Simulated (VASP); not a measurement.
# Atomic motion in the optical modes of EuCd₂As₂

EuCd₂As₂, trigonal, space group P3̄m1 (No. 164), a = 4.370 Å and c = 6.973 Å. The arrows show how the atoms move in two of the vibrations at the zone centre; half a period later all arrows turn round. Modes computed with LDA in VASP, at the computed lattice constants.

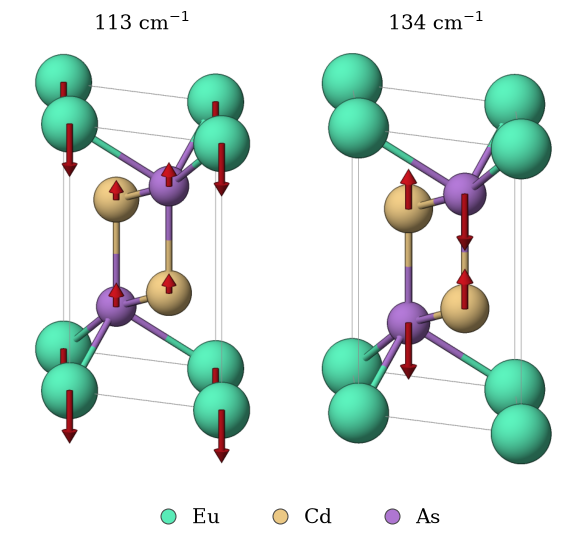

The mode at 113 cm⁻¹: Eu has 71 % of the kinetic energy. The mode at 134 cm⁻¹: As has 57 % of the kinetic energy.

The run is spin-polarised.

Cost of the run (VASP, finite displacements, LDA, spin-polarised, EuCd2As2, 5 atoms, k-mesh 9×9×6, cutoff 450 eV): 16 min of wall time on 8 MPI ranks of Intel Xeon 6975P-C (Granite Rapids), shared host.
